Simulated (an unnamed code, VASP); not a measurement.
# AgI in two plane-wave programs, part 2 of 2

Aim: how closely do two programs agree when they are given the same cell, functional and k mesh?

VASP 6.6.1 and the unnamed code.

So far: Starting point; the unnamed code: band structure, HSE06; VASP: band structure, HSE06.

The database entry behind the starting cell differs from later determinations by our own check (about 0.3 % short), so it need not match the best structure at ambient conditions.

### 3. VASP: band structure, HSE06 (continued)

Level of this step: HSE06; plane waves and PAW (Ag, I) (VASP).

Numbers of over 12 decimals in the logs are rounded to 6 here.

From OUTCAR (step 3):

```text
ion  position               nearest neighbor table
   1  0.000  0.000  0.000-   2 2.80   2 2.80   2 2.80   2 2.80
   2  0.250  0.250  0.250-   1 2.80   1 2.80   1 2.80   1 2.80

  LATTYP: Found a face centered cubic cell.
 ALAT       =     6.4730000000

 Subroutine GETGRP returns: Found 24 space group operations
 (whereof 24 operations were pure point group operations)

The static configuration has the point symmetry T_d .

 Found      8 irreducible k-points:

   k-points           NKPTS =      8   k-points in BZ     NKDIM =     64   number of bands    NBANDS=     15

   dimension x,y,z NGX =    30 NGY =   30 NGZ =   30
   dimension x,y,z NGXF=    60 NGYF=   60 NGZF=   60

   ENCUT  =  400.0 eV  29.40 Ry    5.42 a.u.   7.46  7.46  7.46*2*pi/ulx,y,z

   NELECT =      18.0000    total number of electrons

 k-points in reciprocal lattice and weights: Automatic mesh
   0.00000000  0.00000000  0.00000000       0.016
   0.25000000  0.00000000  0.00000000       0.125
   0.50000000  0.00000000  0.00000000       0.062
   0.25000000  0.25000000  0.00000000       0.094
   0.50000000  0.25000000  0.00000000       0.375
  -0.25000000  0.25000000  0.00000000       0.188
   0.50000000  0.50000000  0.00000000       0.047
  -0.25000000  0.50000000  0.25000000       0.094

  exchange ACFDT corr.  =         0.00000000  see jH, gK, PRB 81, 115126

 average (electrostatic) potential at core
       1 -68.2590       2 -88.9545

 E-fermi :   2.6288

 k-point     1 :       0.0000    0.0000    0.0000
  band No.  band energies     occupation
    ...
      5      -1.2890      2.00000
      6      -1.2890      2.00000
      7       2.4954      2.00000
      8       2.4954      2.00000
      9       2.4954      2.00000
     10       4.9876      0.00000
     11       9.4194      0.00000
     12       9.4194      0.00000
     13       9.4194      0.00000
     14      12.8266      0.00000
    ...

 k-point     2 :       0.2500    0.0000    0.0000
  band No.  band energies     occupation
    ...
      5      -1.2925      2.00000
      6      -1.2925      2.00000
      7       0.5846      2.00000
      8       2.0944      2.00000
      9       2.0944      2.00000
     10       6.2857      0.00000
     11       9.3703      0.00000
     12       9.9021      0.00000
     13       9.9021      0.00000
     14      12.9633      0.00000
    ...

 k-point     3 :       0.5000    0.0000    0.0000
  band No.  band energies     occupation
    ...
      5      -1.2615      2.00000
      6      -1.2615      2.00000
      7      -1.1345      2.00000
      8       1.7087      2.00000
      9       1.7087      2.00000
     10       6.4348      0.00000
     11       9.8867      0.00000
     12       9.8867      0.00000
     13      10.9206      0.00000
     14      13.0197      0.00000
    ...

  energy-cutoff  :      400.00
  volume of cell :       67.80
      direct lattice vectors                 reciprocal lattice vectors
     0.000000000  3.236500000  3.236500000    -0.154487873  0.154487873  0.154487873
     3.236500000  0.000000000  3.236500000     0.154487873 -0.154487873  0.154487873
     3.236500000  3.236500000  0.000000000     0.154487873  0.154487873 -0.154487873

 POSITION                                       TOTAL-FORCE (eV/Angst)
 -----------------------------------------------------------------------------------
      0.00000      0.00000      0.00000        -0.000000     -0.000000     -0.000000
      1.61825      1.61825      1.61825         0.000000      0.000000      0.000000
 -----------------------------------------------------------------------------------
    total drift:                               -0.000038     -0.000030     -0.000061

  FREE ENERGIE OF THE ION-ELECTRON SYSTEM (eV)
  ---------------------------------------------------
  free  energy   TOTEN  =        -5.7132091639 eV

  energy  without entropy=       -5.7132091639  energy(sigma->0) =       -5.71320916

 total charge
# of ion       s       p       d       tot
------------------------------------------
    1        0.292   0.224   9.366   9.882
    2        1.493   2.870   0.031   4.394
--------------------------------------------------
tot          1.784   3.094   9.397  14.275

[... 3 further parts left out ...]
```

### 4. Side by side

Known differences besides the PAW data sets themselves: exact exchange at q = 0 is treated differently, which shows on coarse meshes; VASP keeps PBE cores, the unnamed code makes them for the functional; the data sets hold 36 valence electrons in the unnamed code (default PAW (the set named soft_2) files) and 18 in VASP; the cutoff is 420 eV in the unnamed code and 400 eV in VASP; VASP takes a coarser grid for exact exchange (PRECFOCK = Fast). Total energies have different zeros and are not compared.

Compared:

| quantity | unnamed code | VASP | difference |
| --- | --- | --- | --- |
| gap over the path points (eV) | 2.518 | 2.492 | +0.026 |

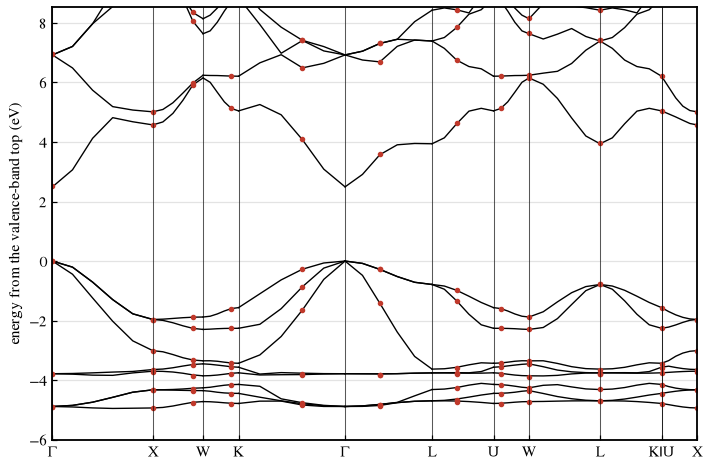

Bands from VASP (lines) and levels from the unnamed code (dots). Dots without a line are higher empty bands that the VASP plot leaves out.

Levels at points of the path, from each program's valence-band top (eV; 4 filled, then empty):

| k (reciprocal lattice) | unnamed code | VASP |
| --- | --- | --- |
| 0.000 0.000 0.000 | -3.81 0.00 0.00 0.00 2.52 6.94 6.94 | -3.78 0.00 0.00 0.00 2.49 6.92 6.92 |
| 0.500 0.000 0.500 | -3.66 -3.02 -1.96 -1.96 4.58 5.02 9.85 | -3.64 -3.01 -1.96 -1.96 4.57 5.01 9.86 |
| 0.500 0.200 0.700 | -3.49 -3.34 -2.26 -1.89 5.93 5.99 8.07 | -3.47 -3.33 -2.26 -1.89 5.92 5.99 8.05 |
| 0.400 0.350 0.750 | -3.57 -3.44 -2.27 -1.60 5.13 6.22 8.74 | -3.55 -3.42 -2.26 -1.60 5.12 6.21 8.73 |
| 0.150 0.150 0.300 | -3.79 -1.64 -0.86 -0.27 4.09 6.50 7.43 | -3.77 -1.64 -0.86 -0.27 4.07 6.49 7.41 |
| 0.200 0.200 0.200 | -3.81 -1.42 -0.28 -0.28 3.59 6.70 7.33 | -3.79 -1.42 -0.28 -0.28 3.57 6.69 7.31 |
| 0.550 0.400 0.550 | -3.77 -3.59 -1.34 -0.98 4.62 6.76 7.86 | -3.75 -3.57 -1.34 -0.98 4.61 6.75 7.84 |
| 0.600 0.250 0.650 | -3.57 -3.44 -2.27 -1.60 5.13 6.22 8.74 | -3.55 -3.42 -2.26 -1.60 5.12 6.21 8.73 |
| 0.500 0.250 0.750 | -3.47 -3.36 -2.30 -1.89 6.16 6.24 7.65 | -3.45 -3.35 -2.30 -1.88 6.15 6.24 7.64 |
| 0.500 0.500 0.500 | -3.78 -3.65 -0.79 -0.79 3.95 7.41 7.41 | -3.76 -3.63 -0.79 -0.79 3.94 7.39 7.39 |

Among the levels compared (up to four filled and three empty ones at each point), filled levels agree within 23 meV and empty ones within 26 meV.

### 5. Results

```yaml
difference_in_gap_over_the_path_points_band_structure_hse06: 0.026 eV
```

In words: The difference in gap over the path points is 0.026 eV (band structure, HSE06), within the 0.08 eV picked in this series as the mark of a large difference. Differences of this kind measure data sets and numerical settings, not the functional's error against experiment.

Wall times of the underlying runs (SCF and bands, HSE06, AgI, 2 atoms, k-mesh 4×4×4), on shared hosts:

| program | cutoff | hardware | wall time |
| --- | --- | --- | --- |
| VASP | 400 eV | 4 MPI ranks of Intel Xeon Platinum 8488C (Sapphire Rapids) | not given |
| unnamed code | 420 eV | 4 threads of Arm Neoverse V1 | 24 s |

[Lines on the potential files, build, host, timing and source positions are cut from VASP's logs without a mark.]

[Logs are printed without paths, hosts, clocks, repeated set-up lines and the standing remarks that a program may print on its own settings, such as how far it seeks lower states.]

[Hosts, paths, dates, database ids (printed as entryN), source tags and the programs' standing remarks are cut or masked in the printed files.]
